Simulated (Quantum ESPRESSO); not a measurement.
## TePb (Fm-3m): phonons against volume

Aim: how the vibrations of TePb shift with volume, and the expansion that follows.

Calculated with Quantum ESPRESSO 7.5; DFT LDA, scalar-relativistic, plane waves, GBRV ultrasoft pseudopotentials.

**Measured values to reproduce.**

For PbTe, rocksalt (melt-grown single-crystal fragment, about 42 um across, 125 K), “Correlated local dipoles in PbTe” (2017, arxiv:1709.02863) gives, by single-crystal x-ray diffraction: lattice constant a (cubic lattice constant a at 125 K) 6.4397 ± 0.0001 Å.

For PbTe, rock salt (bulk crystal, 5 K), “Lattice Properties of PbX (X = S, Se, Te): Experimental Studies and ab initio Calculations Including Spin-Orbit Effects” (2008, arxiv:0808.3152) quotes earlier work: infrared mode (TO at Gamma) 18 cm⁻¹ [soft, strongly anharmonic mode near a ferroelectric instability].

## Step 1: Starting point

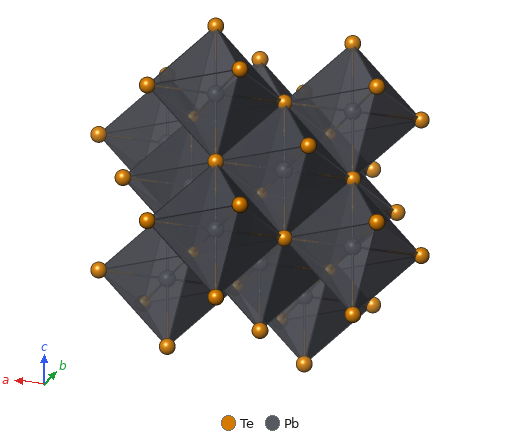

Start, viewed from a free direction; tellurium orange, lead dark grey. This picture shows the conventional cell, with its axes. Some periodic images of atoms are drawn too.

## Step 2: A first coarse run

A cheap single point shows whether the cell is a metal or an insulator and how far it is from rest; that sets the k-mesh and the occupations of what follows.

File probe.in:

```
&control
   calculation = 'scf'
   prefix = 'x'
   outdir = './tmp'
   pseudo_dir = './pseudo'
   tprnfor = .true.
   tstress = .true.
   verbosity = 'high'
/
&system
   ibrav = 0
   nat = 2
   ntyp = 2
   ecutwfc = 40.0
   ecutrho = 240.0
   occupations = 'smearing'
   smearing = 'gaussian'
   degauss = 0.01
/
&electrons
   conv_thr = 1.0d-07
   mixing_beta = 0.7
   electron_maxstep = 100
/
ATOMIC_SPECIES
 Te    127.6000  Te.upf
 Pb    207.2000  Pb.upf
CELL_PARAMETERS angstrom
     0.000000000    3.231000000    3.231000000
     3.231000000    0.000000000    3.231000000
     3.231000000    3.231000000    0.000000000
ATOMIC_POSITIONS crystal
 Te     0.500000000   0.500000000   0.500000000
 Pb     0.000000000   0.000000000   0.000000000
K_POINTS automatic
 6 6 6 0 0 0
```

Command:

```
$ OMP_NUM_THREADS=1 mpirun -n 8 pw.x -nk 8 -in probe.in > probe.out
```

The program printed:

```text
Program PWSCF v.7.5

     This program is part of the open-source Quantum ESPRESSO suite
     for quantum simulation of materials; please cite
         "P. Giannozzi et al., J. Phys.:Condens. Matter 21 395502 (2009);
         "P. Giannozzi et al., J. Phys.:Condens. Matter 29 465901 (2017);
         "P. Giannozzi et al., J. Chem. Phys. 152 154105 (2020);
     in publications or presentations arising from this work. More details at

     Message from routine setup:
     using ibrav=0 with symmetry is DISCOURAGED, use correct ibrav instead

     G-vector sticks info
     --------------------
     sticks:   dense  smooth     PW     G-vecs:    dense   smooth      PW
     Sum        1237     823    253                28571    15593    2637

     Using Slab Decomposition

     bravais-lattice index     =            0
     lattice parameter (alat)  =       8.6348  a.u.
     unit-cell volume          =     455.2369 (a.u.)^3
     number of atoms/cell      =            2
     number of atomic types    =            2
     number of electrons       =        20.00
     number of Kohn-Sham states=           14
     kinetic-energy cutoff     =      40.0000  Ry
     charge density cutoff     =     240.0000  Ry
     scf convergence threshold =      1.0E-07
     mixing beta               =       0.7000
     number of iterations used =            8  plain     mixing
     Exchange-correlation= SLA  PZ   NOGX NOGC
                           (   1   1   0   0   0   0   0)

     celldm(1)=   8.634771  celldm(2)=   0.000000  celldm(3)=   0.000000
     celldm(4)=   0.000000  celldm(5)=   0.000000  celldm(6)=   0.000000

     crystal axes: (cart. coord. in units of alat)
               a(1) = (   0.000000   0.707107   0.707107 )
               a(2) = (   0.707107   0.000000   0.707107 )
               a(3) = (   0.707107   0.707107   0.000000 )

     reciprocal axes: (cart. coord. in units 2 pi/alat)
               b(1) = ( -0.707107  0.707107  0.707107 )
               b(2) = (  0.707107 -0.707107  0.707107 )
               b(3) = (  0.707107  0.707107 -0.707107 )

     PseudoPot. # 1 for Te read from file:
     ./pseudo/Te.upf
     Pseudo is Ultrasoft + core correction, Zval =  6.0
     Using radial grid of  891 points,  5 beta functions with:
                l(1) =   0
                l(2) =   0
                l(3) =   1
                l(4) =   1
                l(5) =   2
     Q(r) pseudized with  6 coefficients,  rinner =    1.800   1.800   1.800
                                                       1.800   1.800

     PseudoPot. # 2 for Pb read from file:
     ./pseudo/Pb.upf
     Pseudo is Ultrasoft + core correction, Zval = 14.0
     Using radial grid of  899 points,  6 beta functions with:
                l(1) =   0
                l(2) =   0
                l(3) =   1
                l(4) =   1
                l(5) =   2
                l(6) =   2
     Q(r) pseudized with  6 coefficients,  rinner =    1.000   1.000   1.000
                                                       1.000   1.000

     atomic species   valence    mass     pseudopotential
     Te                6.00   127.60000     Te( 1.00)
     Pb               14.00   207.20000     Pb( 1.00)

     48 Sym. Ops., with inversion, found

                                    s                        frac. trans.

      isym =  1     identity

 cryst.   s( 1) = (     1          0          0      )
                  (     0          1          0      )
                  (     0          0          1      )

 cart.    s( 1) = (  1.0000000 -0.0000000  0.0000000 )
                  ( -0.0000000  1.0000000  0.0000000 )
                  ( -0.0000000  0.0000000  1.0000000 )

      isym =  2     180 deg rotation - cart. axis [0,0,1]

 cryst.   s( 2) = (     0          1         -1      )
                  (     1          0         -1      )
                  (     0          0         -1      )

 cart.    s( 2) = ( -1.0000000  0.0000000  0.0000000 )
                  (  0.0000000 -1.0000000  0.0000000 )
                  (  0.0000000 -0.0000000  1.0000000 )

      isym =  3     180 deg rotation - cart. axis [0,1,0]

 cryst.   s( 3) = (     0         -1          1      )
                  (     0         -1          0      )
                  (     1         -1          0      )

 cart.    s( 3) = ( -1.0000000 -0.0000000 -0.0000000 )
                  (  0.0000000  1.0000000 -0.0000000 )
                  (  0.0000000  0.0000000 -1.0000000 )

      isym =  4     180 deg rotation - cart. axis [1,0,0]

 cryst.   s( 4) = (    -1          0          0      )
                  (    -1          0          1      )
                  (    -1          1          0      )

 cart.    s( 4) = (  1.0000000  0.0000000 -0.0000000 )
                  ( -0.0000000 -1.0000000 -0.0000000 )
                  ( -0.0000000 -0.0000000 -1.0000000 )

      isym =  5     180 deg rotation - cart. axis [1,1,0]

 cryst.   s( 5) = (    -1          0          1      )
[...]
cart.    s( 5) = ( -0.0000000  1.0000000 -0.0000000 )
[...]
isym =  6     180 deg rotation - cart. axis [1,-1,0]

 cryst.   s( 6) = (     0         -1          0      )
[...]
cart.    s( 6) = (  0.0000000 -1.0000000 -0.0000000 )
[...]
isym =  7      90 deg rotation - cart. axis [0,0,-1]

 cryst.   s( 7) = (     0          1          0      )
[...]
cart.    s( 7) = (  0.0000000  1.0000000  0.0000000 )
[...]
isym =  8      90 deg rotation - cart. axis [0,0,1]

 cryst.   s( 8) = (     1          0         -1      )
[...]
cart.    s( 8) = ( -0.0000000 -1.0000000  0.0000000 )
[...]
isym =  9     180 deg rotation - cart. axis [1,0,1]

 cryst.   s( 9) = (    -1          1          0      )
[...]
cart.    s( 9) = (  0.0000000  0.0000000  1.0000000 )
[...]
isym = 10     180 deg rotation - cart. axis [-1,0,1]

 cryst.   s(10) = (     0          0         -1      )
[...]
cart.    s(10) = ( -0.0000000  0.0000000 -1.0000000 )
[...]
isym = 11      90 deg rotation - cart. axis [0,1,0]

 cryst.   s(11) = (     0          0          1      )
[...]
cart.    s(11) = ( -0.0000000 -0.0000000  1.0000000 )
[...]
isym = 12      90 deg rotation - cart. axis [0,-1,0]

 cryst.   s(12) = (     1         -1          0      )
[...]
cart.    s(12) = (  0.0000000 -0.0000000 -1.0000000 )
[...]
5.3571   6.7861   8.7918  11.2886  11.2887  11.7410

     occupation numbers
     1.0000   1.0000   1.0000   1.0000   1.0000   1.0000   1.0000   1.0000
     1.0000   1.0000   0.0000   0.0000   0.0000   0.0000

          k = 0.3536 0.1179-0.1179 (  1955 PWs)   bands (ev):

    -9.5200  -9.4979  -9.4867  -9.4727  -9.4701  -4.1425  -0.2644   5.1937
     5.2581   5.9096   9.2635  10.5077  10.6428  11.9849

     occupation numbers
     1.0000   1.0000   1.0000   1.0000   1.0000   1.0000   1.0000   1.0000
     1.0000   1.0000   0.0000   0.0000   0.0000   0.0000

          k =-0.2357-0.4714 0.4714 (  1942 PWs)   bands (ev):

    -9.5232  -9.5050  -9.4813  -9.4703  -9.4653  -3.4895  -1.2742   4.7869
     5.4802   5.8205   9.2339   9.5096  10.3181  13.4395

     occupation numbers
     1.0000   1.0000   1.0000   1.0000   1.0000   1.0000   1.0000   1.0000
     1.0000   1.0000   0.0000   0.0000   0.0000   0.0000

          k =-0.1179-0.3536 0.3536 (  1943 PWs)   bands (ev):

    -9.5158  -9.5087  -9.4796  -9.4706  -9.4699  -3.6734  -1.0696   4.4510
     6.1066   6.5533   8.4980   8.6889  11.0062  13.9823

     occupation numbers
     1.0000   1.0000   1.0000   1.0000   1.0000   1.0000   1.0000   1.0000
     1.0000   1.0000   0.0000   0.0000   0.0000   0.0000

          k = 0.0000-0.2357 0.2357 (  1943 PWs)   bands (ev):

[...]
occupation numbers
[...]
k = 0.4714 0.0000-0.0000 (  1948 PWs)   bands (ev):

[...]
occupation numbers
[...]
k =-0.1179-0.5893 0.5893 (  1941 PWs)   bands (ev):

[...]
occupation numbers
[...]
k =-0.0000-0.4714 0.4714 (  1935 PWs)   bands (ev):

[...]
occupation numbers
[...]
k =-0.7071 0.0000 0.0000 (  1964 PWs)   bands (ev):

    -9.5618  -9.4952  -9.4867  -9.4581  -9.4581  -3.2872  -0.3031   2.6175
[...]
occupation numbers
     1.0000   1.0000   1.0000   1.0000   1.0000   1.0000   1.0000   1.0000
[...]
k =-0.2357-0.4714 0.7071 (  1938 PWs)   bands (ev):

    -9.5314  -9.4992  -9.4847  -9.4691  -9.4654  -3.6161  -0.7740   4.0987
[...]
occupation numbers
     1.0000   1.0000   1.0000   1.0000   1.0000   1.0000   1.0000   1.0000
     1.0000   1.0000   0.0000   0.0000   0.0000   0.0000

          k =-0.1179-0.3536 0.5893 (  1944 PWs)   bands (ev):

    -9.5350  -9.5018  -9.4775  -9.4750  -9.4616  -3.2382  -1.1468   3.8000
     3.9072   6.7171   8.5181  11.5781  11.8849  13.7362

     occupation numbers
     1.0000   1.0000   1.0000   1.0000   1.0000   1.0000   1.0000   1.0000
     1.0000   1.0000   0.0000   0.0000   0.0000   0.0000

          k =-0.7071 0.2357 0.0000 (  1940 PWs)   bands (ev):

    -9.5486  -9.4950  -9.4863  -9.4678  -9.4581  -3.1733  -0.8179   2.9529
     3.7785   5.8604   9.8521  11.3977  13.0227  13.1330

     occupation numbers
     1.0000   1.0000   1.0000   1.0000   1.0000   1.0000   1.0000   1.0000
     1.0000   1.0000   0.0000   0.0000   0.0000   0.0000

     the Fermi energy is     7.4217 ev

!    total energy              =    -190.62287042 Ry
     estimated scf accuracy    <          6.3E-09 Ry
     smearing contrib. (-TS)   =      -0.00000110 Ry
     internal energy E=F+TS    =    -190.62286932 Ry

     The total energy is F=E-TS. E is the sum of the following terms:
     one-electron contribution =     -46.12745770 Ry
     hartree contribution      =      35.11659574 Ry
     xc contribution           =     -77.51379724 Ry
     ewald contribution        =    -102.09821012 Ry

     convergence has been achieved in   7 iterations

     negative rho (up, down):  1.611E-02 0.000E+00

     Forces acting on atoms (cartesian axes, Ry/au):

     atom    1 type  1   force =     0.00000000    0.00000000   -0.00000000
     atom    2 type  2   force =     0.00000000    0.00000000   -0.00000000
     The non-local contrib.  to forces
     atom    1 type  1   force =     0.00000000   -0.00000000   -0.00000000
     atom    2 type  2   force =     0.00000000    0.00000000   -0.00000000
     The ionic contribution  to forces
     atom    1 type  1   force =    -0.00000000    0.00000000   -0.00000000
     atom    2 type  2   force =    -0.00000000   -0.00000000   -0.00000000
     The local contribution  to forces
     atom    1 type  1   force =     0.00000000    0.00000000    0.00000000
     atom    2 type  2   force =     0.00000000    0.00000000    0.00000000
     The core correction contribution to forces
     atom    1 type  1   force =    -0.00000000    0.00000000    0.00000000
     atom    2 type  2   force =     0.00000000    0.00000000    0.00000000
     The Hubbard contrib.    to forces
     atom    1 type  1   force =     0.00000000    0.00000000    0.00000000
     atom    2 type  2   force =     0.00000000    0.00000000    0.00000000
     The SCF correction term to forces
     atom    1 type  1   force =    -0.00000000    0.00000000    0.00000000
     atom    2 type  2   force =    -0.00000000    0.00000000   -0.00000000

     Total force =     0.000000     Total SCF correction =     0.000000

     Computing stress (Cartesian axis) and pressure

     negative rho (up, down):  1.611E-02 0.000E+00
          total   stress  (Ry/bohr**3)                   (kbar)     P=      -18.35
  -0.00012473   0.00000000  -0.00000000          -18.35        0.00       -0.00
   0.00000000  -0.00012473  -0.00000000            0.00      -18.35       -0.00
  -0.00000000  -0.00000000  -0.00012473           -0.00       -0.00      -18.35

     kinetic stress (kbar)   6584.40      0.00     -0.00
                                0.00   6584.40     -0.00
                               -0.00     -0.00   6584.40

     local   stress (kbar)   3729.81      0.00      0.00
                                0.00   3729.81     -0.00
                                0.00     -0.00   3729.81

     nonloc. stress (kbar)    424.62     -0.00     -0.00
                               -0.00    424.62     -0.00
                               -0.00     -0.00    424.62

     hartree stress (kbar)   3782.52     -0.00      0.00
                               -0.00   3782.52      0.00
                                0.00      0.00   3782.52

     exc-cor stress (kbar)  15530.02      0.00      0.00
                                0.00  15530.02      0.00
                                0.00      0.00  15530.02

     corecor stress (kbar) -19072.39     -0.00     -0.00
                               -0.00 -19072.39     -0.00
                               -0.00     -0.00 -19072.39

     ewald   stress (kbar) -10997.33      0.00      0.00
                                0.00 -10997.33      0.00
                                0.00      0.00 -10997.33

     hubbard stress (kbar)      0.00      0.00      0.00
                                0.00      0.00      0.00
                                0.00      0.00      0.00

     DFT-D   stress (kbar)      0.00      0.00      0.00
[...]
XDM     stress (kbar)      0.00      0.00      0.00
[...]
dft-nl  stress (kbar)      0.00      0.00      0.00
                                0.00      0.00      0.00
                                0.00      0.00      0.00

     TS-vdW  stress (kbar)      0.00      0.00      0.00
                                0.00      0.00      0.00
                                0.00      0.00      0.00

     MDB     stress (kbar)      0.00      0.00      0.00
                                0.00      0.00      0.00
                                0.00      0.00      0.00

     3D-RISM stress (kbar)      0.00      0.00      0.00
                                0.00      0.00      0.00
                                0.00      0.00      0.00

     Writing all to output data dir ./tmp/x.save/ :
     XML data file, charge density, pseudopotentials, collected wavefunctions

   JOB DONE.
```

Elapsed: 12 s, on 8 MPI ranks of AMD EPYC (Zen 3), shared host.

This step gave:

```yaml
volume_per_atom: 33.73 Å³
pressure: -1.835 GPa
gap_on_the_k_mesh: 0.6234 eV
```

The start is under -1.8 GPa at this level and looks like an insulator or semiconductor on this mesh.

[end of part 1 of 8]

[Logs are printed without paths, hosts, clocks, repeated set-up lines and the standing remarks that a program may print on its own settings, such as how far it seeks lower states.]

[Hosts, paths, dates, database ids (printed as entryN), source tags and the programs' standing remarks are cut or masked in the printed files.]

[A step with changed settings may run another functional than the one named; its input shows which.]

[Pressures of single members of a volume series are the stress at the run's cutoff; with an incomplete basis they can lie off −dE/dV of the same runs, and they are not shown converged.]
